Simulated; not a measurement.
# C4H2Cl2Si: a spread of methods and bases

How do the results and run time of C4H2Cl2Si respond when the settings are drawn wide?

Program: an electronic-structure code, Gaussian basis. Level of theory: the settings change from run to run. These are calculated values, not measurements.

### Step 1. The molecule

An earlier PBE0-D4 in a triple-zeta def2 set relaxation fixed the geometry.

9 atoms, charge 0, spin multiplicity 1.

Atoms are counted from 1 here; the program's logs count them from 0.

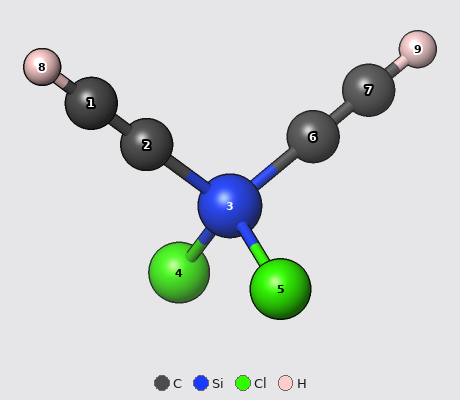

The structure; carbon dark grey, silicon blue, chlorine green, hydrogen pink; atoms are numbered from 1 in the order of the file.

Geometry (Å):

```xyz
9

C     0.58928   -2.51779    0.43631
C     0.42059   -1.43925   -0.07348
Si    0.16602    0.17862   -0.83062
Cl   -1.17422    0.00402   -2.34915
Cl    1.93273    0.85533   -1.57456
C    -0.45978    1.35948    0.38162
C    -0.87751    2.14504    1.19402
H     0.73890   -3.47279    0.88652
H    -1.24741    2.84104    1.91225
```

### Step 2. r2SCAN0/pcseg-2

This run has the search for lower states set to light.

Contents of in.yaml:

```yaml
crystal:
  periodic: [false, false, false]
  atoms:
    - {symbol: C, position_ang: [0.589281, -2.517791, 0.436314]}
    - {symbol: C, position_ang: [0.420593, -1.439249, -0.073481]}
    - {symbol: Si, position_ang: [0.166017, 0.178620, -0.830623]}
    - {symbol: Cl, position_ang: [-1.174220, 0.004024, -2.349152]}
    - {symbol: Cl, position_ang: [1.932726, 0.855331, -1.574562]}
    - {symbol: C, position_ang: [-0.459783, 1.359477, 0.381617]}
    - {symbol: C, position_ang: [-0.877512, 2.145040, 1.194017]}
    - {symbol: H, position_ang: [0.738904, -3.472786, 0.886521]}
    - {symbol: H, position_ang: [-1.247406, 2.841036, 1.912249]}
basis:
  gaussian: {orbitals: pcseg-2}
hamiltonian: {xc: {name: r2SCAN0}}
scf: {lower_state_search: light}
output: {forces: true}
```

Command:

```sh
> dft run in.yaml --threads 4 --pin off --events-out ev --progress --plain --max-ram 10444MiB
```

Log:

```text
Functional definition: r2SCAN0
  name "r2SCAN0"
  cite "Bursch, Neugebauer, Ehlert & Grimme, J. Chem. Phys. 156, 134105 (2022) doi:10.1063/5.0086040"
  cite "Furness, Kaplan, Ning, Perdew & Sun, J. Phys. Chem. Lett. 11, 8208 (2020) doi:10.1021/acs.jpclett.0c02405"
  cite "Furness, Kaplan, Ning, Perdew & Sun, J. Phys. Chem. Lett. 11, 9248 (2020) doi:10.1021/acs.jpclett.0c03077"
  parent r2scan
  parameter a = 0.25
  parameter k0 = 0.174
  parameter k1 = 0.065
  parameter a1 = 4.9479
  exchange = (1 - a)*r2scan_x(k0 = k0, k1 = k1, a1 = a1) + a*exact_x
  correlation = r2scan_c
1585 factors; their error is unknown
mean field evaluation 1: about -37092.1892 eV, gradient 5.7e1 eV
mean field evaluation 2: about -37092.6798 eV, gradient 5.3e1 eV
mean field evaluation 4: about -37099.9862 eV, gradient 2.5e0 eV
mean field evaluation 8: about -37100.0008 eV, gradient 1.5e-1 eV
mean field evaluation 16: about -37100.1591 eV, gradient 4.1e-3 eV
mean field -37100.15914923 eV, -1363.4057013430 hartree, gradient 2.8e-5 eV, S^2 0.000000; 0 other end points of the search recorded, 0 dependent functions left out
the calculation of the forces begins
reference -37100.15916161 eV, -1363.4057017981 hartree; 37, 37 occupied and 213, 213 virtual orbitals, 1585 factors
Total energy: -37100.15916161 eV, -1363.4057017981 hartree
Atom 0 at     0.589281    -2.517791     0.436314 Å, force    -0.054319     0.342270    -0.159300 eV/Å
Atom 1 at     0.420593    -1.439249    -0.073481 Å, force     0.066751    -0.425352     0.201202 eV/Å
Atom 2 at     0.166017     0.178620    -0.830623 Å, force     0.002443     0.002833    -0.013267 eV/Å
Atom 3 at    -1.174220     0.004024    -2.349152 Å, force     0.103182     0.014804     0.108165 eV/Å
Atom 4 at     1.932726     0.855331    -1.574562 Å, force    -0.132848    -0.049814     0.049314 eV/Å
Atom 5 at    -0.459783     1.359477     0.381617 Å, force    -0.164572     0.310401     0.320121 eV/Å
Atom 6 at    -0.877512     2.145040     1.194017 Å, force     0.131827    -0.250754    -0.255430 eV/Å
Atom 7 at     0.738904    -3.472786     0.886521 Å, force    -0.031394     0.202726    -0.097066 eV/Å
Atom 8 at    -1.247406     2.841036     1.912249 Å, force     0.078931    -0.147113    -0.153739 eV/Å
Dipole moment:    -0.090199    -0.106115     0.478608 e Å
```

It took 9 s on 4 threads of Arm Neoverse V1, shared host; peak memory 0.83 GiB.

Largest force 0.475 eV/Å, dipole 2.39 D.

### Step 3. revPBE/6-31++G**

Edit in.yaml of step 2 so:

```diff
@@ -13,5 +13,4 @@
 basis:
-  gaussian: {orbitals: pcseg-2}
-hamiltonian: {xc: {name: r2SCAN0}}
-scf: {lower_state_search: light}
+  gaussian: {orbitals: "6-31++G**"}
+hamiltonian: {xc: {name: revPBE}}
 output: {forces: true}
```

Same command.

Log:

```text
Functional definition: revPBE
  name "revPBE"
  cite "Zhang & Yang, Phys. Rev. Lett. 80, 890 (1998) doi:10.1103/PhysRevLett.80.890"
  cite "Perdew, Burke & Ernzerhof, Phys. Rev. Lett. 77, 3865 (1996) doi:10.1103/PhysRevLett.77.3865"
  parameter kappa = 1.245
  parameter beta = 0.06672455060314922
  exchange = pbe_x(kappa = kappa, mu = beta*pi^2/3)
  correlation = pbe_c(beta = beta)
1585 factors; their error is unknown
mean field evaluation 1: about -37080.2415 eV, gradient 7.0e1 eV
mean field evaluation 2: about -37053.3831 eV, gradient 1.2e2 eV
mean field evaluation 4: about -37094.1416 eV, gradient 7.3e0 eV
mean field evaluation 8: about -37094.2910 eV, gradient 4.9e-2 eV
mean field evaluation 16: about -37094.2261 eV, gradient 1.1e-4 eV
mean field -37094.22608749 eV, -1363.1876653456 hartree, gradient 5.3e-5 eV, S^2 0.000000; 0 other end points of the search recorded, 0 dependent functions left out
the calculation of the forces begins
reference -37094.22619653 eV, -1363.1876693528 hartree; 37, 37 occupied and 120, 120 virtual orbitals, 1585 factors
Total energy: -37094.22619653 eV, -1363.1876693528 hartree
Atom 0 at     0.589281    -2.517791     0.436314 Å, force     0.296292    -1.887730     0.887549 eV/Å
Atom 1 at     0.420593    -1.439249    -0.073481 Å, force    -0.277616     1.766289    -0.828783 eV/Å
Atom 2 at     0.166017     0.178620    -0.830623 Å, force    -0.068837    -0.081088     0.364781 eV/Å
Atom 3 at    -1.174220     0.004024    -2.349152 Å, force    -0.554868    -0.073729    -0.620231 eV/Å
Atom 4 at     1.932726     0.855331    -1.574562 Å, force     0.728426     0.277954    -0.300316 eV/Å
Atom 5 at    -0.459783     1.359477     0.381617 Å, force     0.683514    -1.288693    -1.324968 eV/Å
Atom 6 at    -0.877512     2.145040     1.194017 Å, force    -0.730872     1.376671     1.417565 eV/Å
Atom 7 at     0.738904    -3.472786     0.886521 Å, force     0.051840    -0.330726     0.155712 eV/Å
Atom 8 at    -1.247406     2.841036     1.912249 Å, force    -0.127878     0.241053     0.248690 eV/Å
Dipole moment:    -0.088158    -0.103723     0.467771 e Å
```

It took 2.4 s on 4 threads of Arm Neoverse V1, shared host.

Largest force 2.107 eV/Å, dipole 2.34 D.

### Step 4. wB97/ANO-RCC-VTZP

Set apart from the defaults: charge -1, multiplicity 2, atoms shaken by 0.15 Å, density fitting with cc-pVTZ-jkfit, finite nuclei, high accuracy.

Contents of in.yaml:

```yaml
crystal:
  periodic: [false, false, false]
  atoms:
    - {symbol: C, position_ang: [0.801224, -2.600695, 0.281610]}
    - {symbol: C, position_ang: [0.290977, -1.552663, -0.247631]}
    - {symbol: Si, position_ang: [0.033775, 0.256517, -0.940143]}
    - {symbol: Cl, position_ang: [-1.364955, -0.114514, -2.345549]}
    - {symbol: Cl, position_ang: [1.958486, 0.612802, -1.732316]}
    - {symbol: C, position_ang: [-0.241671, 1.527942, 0.382874]}
    - {symbol: C, position_ang: [-1.019609, 2.312258, 0.885475]}
    - {symbol: H, position_ang: [0.727026, -3.376244, 0.813164]}
    - {symbol: H, position_ang: [-1.187564, 2.948476, 2.057567]}
basis:
  gaussian: {orbitals: ANO-RCC-VTZP, fitting: {mean_field: cc-pVTZ-jkfit}, nuclear_model: gaussian}
total_charge: -1
magnetization: {spin_polarized: true, initial_magnetization: 1}
hamiltonian: {xc: {name: wB97}}
accuracy: high
```

Same command.

Log:

```text
Functional definition: wB97
  name "wB97"
  cite "Chai & Head-Gordon, J. Chem. Phys. 128, 084106 (2008) doi:10.1063/1.2834918"
  cite "Becke, J. Chem. Phys. 107, 8554 (1997) doi:10.1063/1.475007"
  parameter omega = 0.4/bohr
  parameter cx1 = 1.13116
  parameter cx2 = -2.74915
  parameter cx3 = 12.0900
  parameter cx4 = -5.71642
  parameter css1 = -2.55352
  parameter css2 = 11.8926
  parameter css3 = -26.9452
  parameter css4 = 17.0927
  parameter cos1 = 3.99051
  parameter cos2 = -17.0066
  parameter cos3 = 1.07292
  parameter cos4 = 8.88211
  # The coefficients of nought are those of the uniform gas.
  exchange = spin_sum(e_x_unif_sr(omega)*poly(b97_u_x, 1, cx1, cx2, cx3, cx4)) + exact_x_lr(omega)
  correlation = spin_sum(e_c_pw_same_spin*poly(b97_u_same, 1, css1, css2, css3, css4))
      + integral(e_c_pw_opposite_spin*poly(b97_u_opposite, 1, cos1, cos2, cos3, cos4))
739 factors; integrals over basis functions are off by at most 4.4e-1 eV
739 factors; integrals over basis functions are off by at most 1.1e-2 eV
mean field evaluation 1: about -37192.8418 eV, gradient 3.2e1 eV
mean field evaluation 2: about -37192.6415 eV, gradient 3.4e1 eV
mean field evaluation 4: about -37198.3376 eV, gradient 2.7e0 eV
mean field evaluation 8: about -37198.3984 eV, gradient 2.2e-1 eV
mean field evaluation 16: about -37198.4011 eV, gradient 4.1e-3 eV
mean field evaluation 32: about -37198.4011 eV, gradient 6.2e-6 eV
mean field -37198.40112139 eV, -1367.0160272291 hartree, gradient 7.8e-8 eV, S^2 0.764500; 2 other end points of the search recorded, 0 dependent functions left out
reference -37198.40112036 eV, -1367.0160271913 hartree; 38, 37 occupied and 212, 213 virtual orbitals, 739 factors
Total energy: -37198.40112036 eV, -1367.0160271913 hartree
Relativity: scalar
```

Run time: 1.8 min. Hardware: 4 threads of Arm Neoverse V1, shared host; peak memory 1.7 GiB.

⟨S²⟩ 0.764.

### Step 5. PBEsol/def2-TZVPP

This run has D4 dispersion.

Contents of in.yaml:

```yaml
crystal:
  periodic: [false, false, false]
  atoms:
    - {symbol: C, position_ang: [0.589281, -2.517791, 0.436314]}
    - {symbol: C, position_ang: [0.420593, -1.439249, -0.073481]}
    - {symbol: Si, position_ang: [0.166017, 0.178620, -0.830623]}
    - {symbol: Cl, position_ang: [-1.174220, 0.004024, -2.349152]}
    - {symbol: Cl, position_ang: [1.932726, 0.855331, -1.574562]}
    - {symbol: C, position_ang: [-0.459783, 1.359477, 0.381617]}
    - {symbol: C, position_ang: [-0.877512, 2.145040, 1.194017]}
    - {symbol: H, position_ang: [0.738904, -3.472786, 0.886521]}
    - {symbol: H, position_ang: [-1.247406, 2.841036, 1.912249]}
basis:
  gaussian: {orbitals: def2-TZVPP}
hamiltonian: {xc: {name: PBEsol}, dispersion: d4}
output: {forces: true}
```

Same command.

Log:

```text
Functional definition: PBEsol
  name "PBEsol"
  cite "Perdew et al., Phys. Rev. Lett. 100, 136406 (2008) doi:10.1103/PhysRevLett.100.136406"
  cite "Perdew, Burke & Ernzerhof, Phys. Rev. Lett. 77, 3865 (1996) doi:10.1103/PhysRevLett.77.3865"
  parent pbesol
  exchange = pbesol_x
  correlation = pbesol_c
1714 factors; their error is unknown
mean field evaluation 1: about -37002.7952 eV, gradient 7.4e1 eV
mean field evaluation 2: about -36980.6498 eV, gradient 1.1e2 eV
mean field evaluation 4: about -37016.2711 eV, gradient 8.4e0 eV
mean field evaluation 8: about -37016.4115 eV, gradient 7.9e-2 eV
mean field evaluation 16: about -37016.3700 eV, gradient 3.3e-4 eV
mean field -37016.37000952 eV, -1360.3265072530 hartree, gradient 2.4e-5 eV, S^2 0.000000; 0 other end points of the search recorded, 0 dependent functions left out
the calculation of the forces begins
reference -37016.37005375 eV, -1360.3265088784 hartree; 37, 37 occupied and 241, 241 virtual orbitals, 1714 factors
Total energy: -37016.48828180 eV, -1360.3308536793 hartree
Atom 0 at     0.589281    -2.517791     0.436314 Å, force     0.109664    -0.701478     0.331128 eV/Å
Atom 1 at     0.420593    -1.439249    -0.073481 Å, force    -0.153766     0.982788    -0.463343 eV/Å
Atom 2 at     0.166017     0.178620    -0.830623 Å, force    -0.019328    -0.022794     0.102104 eV/Å
Atom 3 at    -1.174220     0.004024    -2.349152 Å, force    -0.096969    -0.013731    -0.103430 eV/Å
Atom 4 at     1.932726     0.855331    -1.574562 Å, force     0.125534     0.047283    -0.047969 eV/Å
Atom 5 at    -0.459783     1.359477     0.381617 Å, force     0.380678    -0.715727    -0.739537 eV/Å
Atom 6 at    -0.877512     2.145040     1.194017 Å, force    -0.271965     0.510740     0.528087 eV/Å
Atom 7 at     0.738904    -3.472786     0.886521 Å, force     0.050361    -0.321266     0.151346 eV/Å
Atom 8 at    -1.247406     2.841036     1.912249 Å, force    -0.124209     0.234186     0.241613 eV/Å
Dipole moment:    -0.075549    -0.088876     0.400872 e Å
```

Run time: 3.2 s. Hardware: 4 threads of Arm Neoverse V1, shared host; peak memory 0.44 GiB.

Largest force 1.097 eV/Å, dipole 2.01 D.

### Step 6. wB97/def2-TZVP

This run has multiplicity 3, density fitting with def2-universal-jkfit, the search for lower states set to light.

Edit in.yaml of step 5 so:

```diff
@@ -13,4 +13,5 @@
 basis:
-  gaussian: {orbitals: def2-TZVPP}
-hamiltonian: {xc: {name: PBEsol}, dispersion: d4}
-output: {forces: true}
+  gaussian: {orbitals: def2-TZVP, fitting: {mean_field: def2-universal-jkfit}}
+magnetization: {spin_polarized: true, initial_magnetization: 2}
+hamiltonian: {xc: {name: wB97}}
+scf: {lower_state_search: light}
```

Launched as before.

Log:

```text
Functional definition: wB97
  name "wB97"
  cite "Chai & Head-Gordon, J. Chem. Phys. 128, 084106 (2008) doi:10.1063/1.2834918"
  cite "Becke, J. Chem. Phys. 107, 8554 (1997) doi:10.1063/1.475007"
  parameter omega = 0.4/bohr
  parameter cx1 = 1.13116
  parameter cx2 = -2.74915
  parameter cx3 = 12.0900
  parameter cx4 = -5.71642
  parameter css1 = -2.55352
  parameter css2 = 11.8926
  parameter css3 = -26.9452
  parameter css4 = 17.0927
  parameter cos1 = 3.99051
  parameter cos2 = -17.0066
  parameter cos3 = 1.07292
  parameter cos4 = 8.88211
  # The coefficients of nought are those of the uniform gas.
  exchange = spin_sum(e_x_unif_sr(omega)*poly(b97_u_x, 1, cx1, cx2, cx3, cx4)) + exact_x_lr(omega)
  correlation = spin_sum(e_c_pw_same_spin*poly(b97_u_same, 1, css1, css2, css3, css4))
      + integral(e_c_pw_opposite_spin*poly(b97_u_opposite, 1, cos1, cos2, cos3, cos4))
720 factors; integrals over basis functions are off by at most 3.1e-1 eV
720 factors; integrals over basis functions are off by at most 1.3e-4 eV
mean field evaluation 1: about -37088.0816 eV, gradient 3.9e1 eV
mean field evaluation 2: about -37085.5324 eV, gradient 4.7e1 eV
mean field evaluation 4: about -37097.8203 eV, gradient 3.6e0 eV
mean field evaluation 8: about -37097.9477 eV, gradient 2.9e-1 eV
mean field evaluation 16: about -37097.5373 eV, gradient 8.5e0 eV
mean field evaluation 32: about -37099.1358 eV, gradient 3.7e-2 eV
mean field -37099.13580761 eV, -1363.3680942322 hartree, gradient 6.9e-6 eV, S^2 2.006728; 4 other end points of the search recorded, 0 dependent functions left out
reference -37099.13579744 eV, -1363.3680938585 hartree; 38, 36 occupied and 209, 211 virtual orbitals, 720 factors
Total energy: -37099.13579744 eV, -1363.3680938585 hartree
```

Wall time 2.2 min (4 threads of Arm Neoverse V1, shared host); peak memory 1.2 GiB.

⟨S²⟩ 2.007.

[end of part 1 of 2]
